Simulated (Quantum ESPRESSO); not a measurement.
# Band structure of HfO₂

HfO₂, tetragonal, space group P4₂/nmc (No. 137), with a = 3.558 Å and c = 5.172 Å. These bands were calculated in Quantum ESPRESSO with the PBEsol functional (a plane-wave cutoff of 544 eV and 8 × 8 × 6 k-points). Dots are the computed points. Zero is the top of the valence band.

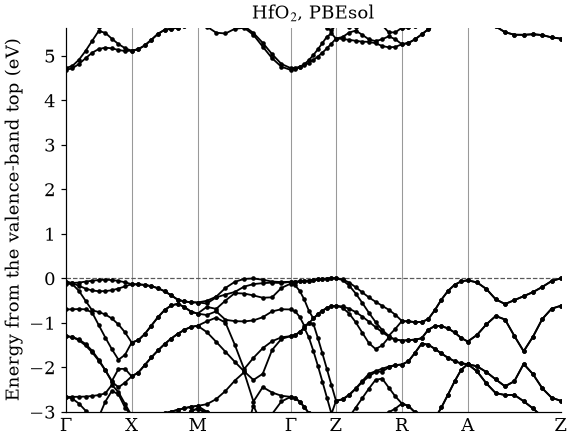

Along this path the valence-band top lies at Z and the conduction-band bottom at Γ. That makes an indirect gap of 4.68 eV. Vertical transitions start at 4.76 eV, at Γ. Another maximum, between Γ and M (about 40 % of the way from Γ), lies only 6 meV lower. Gaps from PBEsol tend to fall short of measured ones, often by a third or more. The run leaves out spin–orbit coupling, which for Hf splits and shifts bands noticeably. Pure HfO₂ takes this form only at high temperature.

Wall times in the study that this comes from, which may hold more runs than are used here (Quantum ESPRESSO's pw.x, PBEsol, HfO2, 6 atoms, cutoff 544.2 eV), all on 4 MPI ranks of Intel Xeon Platinum 8375C at 2.90GHz (Ice Lake), shared host:

| run | k-mesh | wall time |
| --- | --- | --- |
| SCF | 8×8×6 | 15 s |
| bands at fixed density | – | 15 s |

Each time is that of one step. Some steps read the files of earlier runs, which need not all be listed here.

[This study's Quantum ESPRESSO runs used version 7.5.]
